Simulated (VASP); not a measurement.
# Which band structure is which?

ZnS and CdS in one structure type (P6₃mc), both computed with LDA in VASP. They differ in one element alone, Zn and Cd, which stand in one column of the periodic table. Each panel has its zero at its own valence-band top.

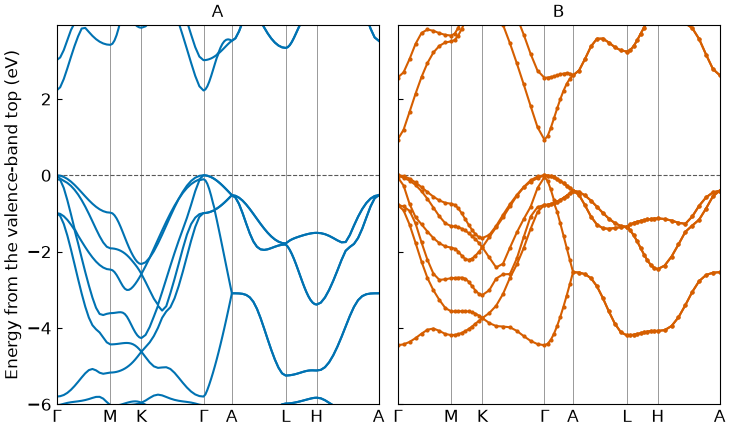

**Which panel shows which compound? The gap falls down the column in these runs.**

A is ZnS and B is CdS.

```
compound  a (Å)  gap on the path (eV)    kind  valence top  conduction bottom
     ZnS   3.74                  2.22  direct            Γ                  Γ
     CdS   4.15                  0.93  direct            Γ                  Γ
```

Both gaps are direct on this path. Spin–orbit coupling is left out, which matters most for the heaviest of them.

Wall times of the underlying runs (VASP, SCF and bands, LDA, 4 atoms), on shared hosts:

| formula | k-mesh | cutoff | hardware | wall time |
| --- | --- | --- | --- | --- |
| ZnS | 6×6×3 | 400 eV | 4 MPI ranks of Intel Xeon 6975P-C (Granite Rapids) | 13 s |
| CdS | 6×6×4 | 350 eV | 4 MPI ranks of AMD EPYC 7R43 (Zen 3) | 35 s |
